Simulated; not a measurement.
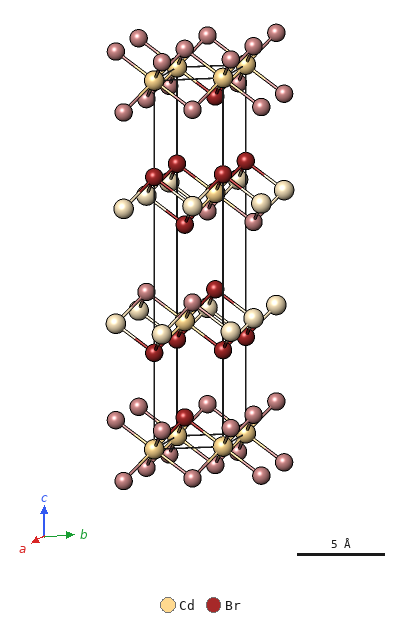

The structure as given in the input (ball-and-stick view of the cell 3 times as large as that of the calculation, set on its symmetry axes, seen slightly off an axis; neighbours outside the cell are drawn fainter). An atom can appear more than once, as a periodic image. Near neighbours in the periodic cell (some may lie outside the picture): Cd has 6 Br at 2.82 Å; Br has 3 Cd at 2.82 Å.

Run report: CdBr2, geometry relaxation

The run: geometry relaxation of CdBr2 (3 atoms in the cell). Method and program: DFT PBE, scalar-relativistic, plane waves, PAW, no spin polarisation.

The structure derives from an entry of the Crystallography Open Database.

Log:
```
basis.fft_grid_basis auto: the FFT boxes are laid along the combinations [[1, 0, -1], [0, 1, -1], [0, 0, 1]] of the cell's own vectors, 4.065, 4.065 and 7.639 Å long. The dense box has 30×30×54 points. Along the cell's own vectors, as sized, it would have 54×54×54, 3.24 times as many. Of the 12 symmetry operations that the crystal satisfies within crystal.symmetry.tolerance (time reversal apart; of a slab, those that keep its plane) the dense box along the cell's own vectors carries 12, and the one as laid loses 8 of those. basis.fft_grid_basis: typed keeps the cell's own vectors: state it where this run's energies or levels are differenced outside the engine with another run's, or held beside a run that keeps those vectors.
Engine: dft, x86_64-unknown-linux-gnu
Pseudopotentials: kind: paw
Pseudopotential: Cd, paw, valence charge 20, recommended cutoff 420 eV (normal), Cd.paw
Pseudopotential: Br, paw, valence charge 7, recommended cutoff 420 eV (normal), Br.paw
Functional definition: PBE
  parameter kappa = 0.804
  parameter beta = 0.06672455060314922
  exchange = pbe_x(kappa = kappa, mu = beta*pi^2/3)
  correlation = pbe_c(beta = beta)
Crystal: 3 atoms, lattice volume = 104.038 Å³
Basis set: ecut = 420 eV, 2017 PW (Γ), FFT grids on a1−a3, a2−a3, a3, exchange–correlation on 60×60×108 points (8 copies of the dense FFT grid, shifted against one another)
Bands: 21, of which v1, the nominal top of the filled ones, is band 17 counted from 1 (16 counted from 0)
Symmetry: 12 space group operations
Space group: R-3m (ITA 166), of the structure as read, at distance tolerance 4.7e-5 Å
k-points: 116 of 1000
Non-local potential: Cd, projectors of the file, l = 0: 3, l = 1: 2, l = 2: 2, l = 3: 1
Non-local potential: Br, projectors of the file, l = 0: 2, l = 1: 2, l = 2: 2
PAW form: soft (Blöchl's): semilocal exchange-correlation on the pseudo side does not see the compensation charge
PAW one-centre angular grid: Cd, 590 points (default); XC on 64 Gauss nodes
PAW one-centre angular grid: Br, 110 points (default); XC on 64 Gauss nodes
Initial density: superposition of atomic densities (neutral atoms: chi_scale 0, normalization atom), corrected by the library's trained network
Initial wavefunctions: pseudopotential atomic-orbital guess
Functional: x = pbe(κ = 0.804, μ = 0.2195149727645171), c = pbe(β = 0.06672455060314922)
SCF iter   1: F=—  HF=-13823.474215 eV  |F-HF|=—  |Δ(HF+E_count)|=         —  Δρ=4.95e-4  dr2=3.73e-4  ethr=1.77e-3  ⟨swp⟩=6.1  Hψ=12014  notcnv=0
preconditioner: auto → Resta (q_TF=auto, 2.264 Å⁻¹)  ε∞=3.5  [insulator: Δε(μ)=2.954 eV  Ē_g=11.834 eV  σ=0.050 eV  W_gap=1.00  n_scr=22 (ndim 8)  ℏωp=18.6 eV  f_vac=0.227  D(μ)=0.00/eV (n_scr^D=0)  ε∞_Penn≈3.5]
SCF iter   2: F=—  HF=-13823.475052 eV  |F-HF|=—  |Δ(HF+E_count)|=   8.37e-4  Δρ=3.44e-4  dr2=1.39e-4  ethr=1.10e-6  ⟨swp⟩=3.5  Hψ=6783  notcnv=0
SCF iter   3: F=—  HF=-13823.475081 eV  |F-HF|=—  |Δ(HF+E_count)|=   2.86e-5  Δρ=1.36e-4  dr2=2.39e-5  ethr=4.08e-7  ⟨swp⟩=2.0  Hψ=3115  notcnv=0
SCF iter   4: F=—  HF=-13823.475101 eV  |F-HF|=—  |Δ(HF+E_count)|=   2.04e-5  Δρ=3.64e-5  dr2=4.41e-6  ethr=7.02e-8  ⟨swp⟩=2.0  Hψ=3311  notcnv=0
SCF iter   5: F=—  HF=-13823.475101 eV  |F-HF|=—  |Δ(HF+E_count)|=   1.58e-7  Δρ=1.54e-5  dr2=6.34e-7  ethr=1.30e-8  ⟨swp⟩=2.0  Hψ=3321  notcnv=0
SCF iter   6: F=-13823.475101 eV  HF=-13823.475101 eV  |F-HF|=2.59e-8  |Δ(HF+E_count)|=   3.31e-8  Δρ=5.67e-6  dr2=3.64e-8  ethr=2.94e-10  ⟨swp⟩=4.0  Hψ=10579  notcnv=0
SCF 1 converged in 6 iterations: F = -13823.475101 eV  dr2 = 3.64e-8
  greatest PAW one-centre occupation: 1.000 electrons in one spin orbital (limit 2), on the Cd atom at site 0 (counted from 0), in its partial waves of l = 0
relax step   1: F+E_penalty+E_count = -13823.47510128 eV  Δ(F+E_penalty+E_count) = +0.000e0 eV  max|allowed force component| = 1.007e-3 eV/Å  Δτ_max = 0.0000 Å  P = -0.002 GPa  Ω = 104.038 Å³  (6 SCF iters, dr2 threshold 1.00e-7 eV, accepted)
Initial density: handed on by an earlier stage of this run
Initial wavefunctions: pseudopotential atomic-orbital guess (no wavefunctions were taken with the density)
iter 1 solved again at ethr=4.12e-7 eV; its pass at ethr=3.10e-3 eV (dr2=1.40e-4 eV) is discarded
SCF iter   1: F=—  HF=-13823.475086 eV  |F-HF|=—  |Δ(HF+E_count)|=         —  Δρ=5.33e-6  dr2=3.19e-8  ethr=4.12e-7  ⟨swp⟩=4.1  Hψ=19645  notcnv=0
eigensolver tolerance schedule: the retry pair's looser diagonalisation over-reported the residual by 4387.83 of it (diagonalisation noise at 1.40 of the residual, at the tolerance the schedule requests for it); recorded, not acted on — ethr = c·dr2/N_el stays at c = 1.0e-1
preconditioner: auto → Resta (q_TF=auto, 2.264 Å⁻¹)  ε∞=3.5  [insulator: Δε(μ)=2.959 eV  Ē_g=11.840 eV  σ=0.050 eV  W_gap=1.00  n_scr=22 (ndim 8)  ℏωp=18.6 eV  f_vac=0.226  D(μ)=0.00/eV (n_scr^D=0)  ε∞_Penn≈3.5]
SCF iter   2: F=—  HF=-13823.475101 eV  |F-HF|=—  |Δ(HF+E_count)|=   1.58e-5  Δρ=1.42e-6  dr2=3.94e-9  ethr=9.38e-11  ⟨swp⟩=3.7  Hψ=5819  notcnv=0
SCF iter   3: F=—  HF=-13823.475101 eV  |F-HF|=—  |Δ(HF+E_count)|=   1.82e-9  Δρ=5.87e-7  dr2=7.00e-10  ethr=1.16e-11  ⟨swp⟩=2.1  Hψ=3229  notcnv=0
SCF iter   4: F=—  HF=-13823.475101 eV  |F-HF|=—  |Δ(HF+E_count)|=  9.71e-10  Δρ=1.85e-7  dr2=7.38e-11  ethr=2.06e-12  ⟨swp⟩=2.2  Hψ=3422  notcnv=0
SCF iter   5: F=-13823.475101 eV  HF=-13823.475101 eV  |F-HF|=3.64e-12  |Δ(HF+E_count)|=  8.00e-11  Δρ=5.85e-8  dr2=4.53e-12  ethr=1.00e-12  ⟨swp⟩=7.6  Hψ=13165  notcnv=0
SCF 2 converged in 5 iterations: F = -13823.475101 eV  dr2 = 4.53e-12
relax step   2: F+E_penalty+E_count = -13823.47510130 eV  Δ(F+E_penalty+E_count) = -2.195e-8 eV  max|allowed force component| = 1.023e-3 eV/Å  Δτ_max = 0.0000 Å  P = -0.002 GPa  Ω = 104.038 Å³  stress off target by 2.76e-3 GPa  SCF on the basis re-selected at this cell (its energy is not comparable with the rows above)  (5 SCF iters)
```

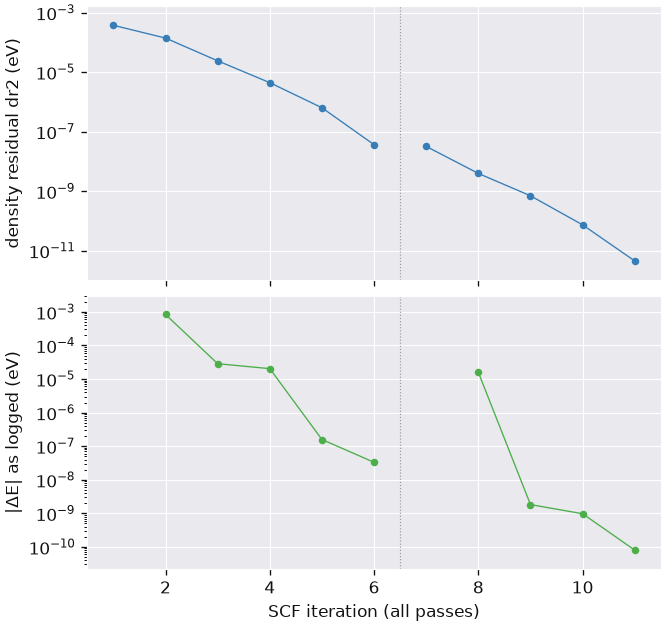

Convergence of the self-consistent field: density residual dr2 and size of the energy change against the SCF iteration. The dotted lines part the SCF passes of the relaxation: geometry steps, rejected trials and re-solves on a re-selected basis. The passes take 6 and 5 iterations.

```
basis re-selected at this cell: Δ(F+E_penalty+E_count) = -2.195e-8 eV, ΔP = +0.000 GPa vs the last step (what re-selecting the basis moved, of the pressure what is left beyond the Pulay correction that the steps carried, after the strain that the cell walked since its last selection, with what the two solves' SCF thresholds leave and, on support functions, any second-order correction that the steps lacked; it is no measure of the basis error at this ecutwfc). This SCF's stress stands 2.76e-3 GPa from its target on what of the cell is left free (relax.cell.stress_tol is 4.00e-2 GPa) and its largest allowed force component is 1.02e-3 eV/Å (relax.f_tol is 1.00e-2 eV/Å): within both
SCF converged after 5 iterations
Free energy (F): -13823.475101 eV
Harris-Foulkes:  -13823.475101 eV  (|F-HF|=3.64e-12)
Internal energy: -13823.475101 eV  (E = F + TS)
E sigma→0 (E₀):  -13823.475101 eV
Fermi energy:    3.655304 eV
--- Per-component energies (eV) ---
  E_band       = -631.490552
  E_kinetic    = 769.776870
  E_local      = -6031.021285  (includes V_loc(G=0)·N_el)
  E_nonlocal   = 175.551965
  E_hartree    = 2723.339539
  E_xc         = -703.889281
  E_vxc        = -426.340823  (∫ρ·V_xc dr)
  E_paw        = -8578.369882  (= ΣΔE_a)
  E_vpaw       = -566.136350  (= ΣTr[D̂ρ^β])
  E_aug_tail   = 0.000015  (compensation charges beyond the density's cutoff)
  E_ewald      = -2178.863043
  E_smearing   = -0.000000  (= −TS)
  E_closure    = 0.000000  (closes the sum)
  Σ components = -13823.475101   (vs F -13823.475101, Δ=0.00e0)
--- Forces (eV/Å), atoms counted from 1 ---
  atom   1  Cd     0.00000000     0.00000000    -0.00000000
  atom   2  Br     0.00000000     0.00000000    -0.00102309
  atom   3  Br    -0.00000000    -0.00000000     0.00102309
  max |Σ_I F_I| component: 9.25e-18 eV/Å
--- Stress (GPa, compression-positive) ---
       -0.001025       0.000000      -0.000000
        0.000000      -0.001025       0.000000
       -0.000000       0.000000      -0.002763
  P = ⅓ Tr σ = -0.0016 GPa (-0.016 kbar)
--- Band table (eV; the first three rows and the last of 116) ---
  k-point 0: bands = ["-98.4490", "-59.5288", "-59.5268", "-59.5268", "-11.2924", "-10.8653", "-4.6416", "-4.6416", "-4.5038", "-4.3755", "-4.3755", "-0.7404", "1.8016", "1.8031", "1.8031", "2.1558", "2.1558", "5.1341", "7.6224", "10.2369", "10.2369"]
  k-point 1: bands = ["-98.4490", "-59.5288", "-59.5268", "-59.5268", "-11.2580", "-10.8600", "-4.6296", "-4.6211", "-4.4888", "-4.3811", "-4.3754", "-0.7357", "1.4851", "1.7057", "1.8129", "1.9328", "2.1532", "5.4688", "7.9836", "9.5430", "10.3852"]
  k-point 2: bands = ["-98.4490", "-59.5288", "-59.5270", "-59.5268", "-11.1651", "-10.8470", "-4.6035", "-4.5686", "-4.4471", "-4.3940", "-4.3685", "-0.7515", "0.8808", "1.4152", "1.4750", "1.8580", "2.1317", "6.0651", "8.4935", "9.2692", "10.7071"]
  k-point 115: bands = ["-98.4490", "-59.5288", "-59.5268", "-59.5268", "-11.2722", "-10.8897", "-4.6415", "-4.6415", "-4.4993", "-4.3755", "-4.3755", "-0.5640", "1.3569", "1.7852", "1.7852", "2.1733", "2.1733", "5.7417", "7.5021", "10.2902", "10.2902"]
--- Relaxed structure (1 steps of the walk, 1 accepted, 1 SCFs on fresh bases) ---
  F+E_penalty+E_count = -13823.47510130 eV   max|allowed force component| = 1.023e-3 eV/Å   (the final SCF, on the basis selected at the relaxed cell)
  cell:  # Å, volume = 104.0377 Å³
    - [2.032604603805771, 1.1735248151300013, 7.269331468105381]
    - [-2.032604603805771, 1.1735248151300013, 7.269331468105381]
    - [0.0, -2.3470496303600026, 7.269331468089238]
  atoms:
    - { symbol: Cd, position: [0.0, 0.0, 0.0] }
    - { symbol: Br, position: [0.2615576575, 0.2615576575, 0.26155765750000004] }
    - { symbol: Br, position: [0.7384423425000001, 0.7384423425000001, 0.7384423425000001] }
```

Trajectory as extended XYZ (Å, eV, eV/Å), 2 frames, from step=1 to step=2:
```
3
Lattice="2.0326 1.1735 7.2693 -2.0326 1.1735 7.2693 0.0000 -2.3470 7.2693" Properties=species:S:1:pos:R:3:forces:R:3 step=1 energy=-13823.47510 pressure_GPa=-0.00
Cd    0.0000    0.0000    0.0000    0.0000   0.0000   0.0000
Br    0.0000    0.0000    5.7040    0.0000   0.0000  -0.0010
Br    0.0000    0.0000   16.1039    0.0000   0.0000   0.0010
3
Lattice="2.0326 1.1735 7.2693 -2.0326 1.1735 7.2693 0.0000 -2.3470 7.2693" Properties=species:S:1:pos:R:3:forces:R:3 step=2 energy=-13823.47510 pressure_GPa=-0.00
Cd    0.0000    0.0000    0.0000    0.0000   0.0000   0.0000
Br    0.0000    0.0000    5.7040    0.0000   0.0000  -0.0010
Br    0.0000    0.0000   16.1039    0.0000   0.0000   0.0010
```

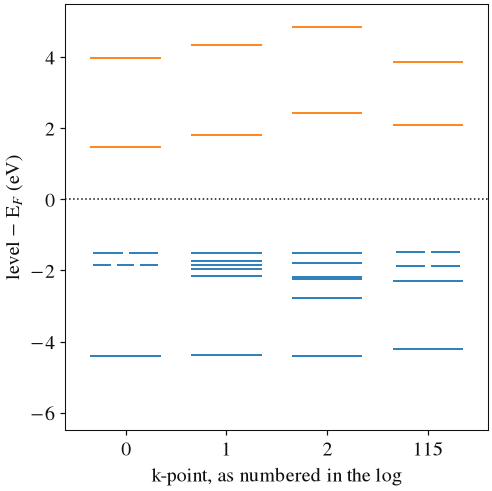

Kohn–Sham levels near the Fermi level (dotted) at the few k-points that the log prints; levels within 0.02 eV of each other stand side by side. Among these points the highest filled and lowest empty levels are 2.96 eV apart, which is the gap on the mesh.

This output came from the following input.

Input file:
```yaml
crystal:
  lattice:
    - [2.0326046038, 1.1735248151, 7.2693314681]
    - [-2.0326046038, 1.1735248151, 7.2693314681]
    - [0.0, -2.3470496304, 7.2693314681]
  atoms:
    - { symbol: Cd, position: [0.0, 0.0, 0.0] }
    - { symbol: Br, position: [0.2615576575, 0.2615576575, 0.2615576575] }
    - { symbol: Br, position: [0.7384423425, 0.7384423425, 0.7384423425] }
basis:
  ecutwfc: 420
  ecutrho_ratio: 4
kpoints:
  mp_grid: { grid: [10, 10, 10] }
hamiltonian:
  xc: pbe
scf:
  occupations: { method: gaussian, width: 0.05 }
output:
  forces: true
  stress: true
  eigenvalues: true
relax:
  f_tol: 0.01
  max_steps: 30
  cell: { stress_tol: 0.04 }
```

Command:
```bash
dft run input.yaml --threads 2 --pin off --max-ram 2662MiB --backend cpu --events-out ev --progress --plain --runs-dir out
```

Results in brief:

| quantity | value |
| --- | --- |
| outcome | converged |
| space group (tolerance 0.01 Å) | R-3m (166) |
| electrons treated | 34 |
| free energy | −13823.4751 eV |
| Fermi energy | 3.655 eV |
| gap on the k-point mesh | 2.96 eV |
| pressure | 0.00 GPa |
| final volume | 104.04 Å³ |
| largest force (length of the vector) at the end | 0.001 eV/Å |
| final cell | a = 7.639 Å, b = 7.639 Å, c = 7.639 Å, α = 30.86°, β = 30.86°, γ = 30.86° |
| hardware | 2 threads of Intel Xeon (Sapphire Rapids), 32 GiB of memory available, shared host |
| wall time | 8.6 s (CPU time 17 s) |
| peak memory | 0.58 GiB |
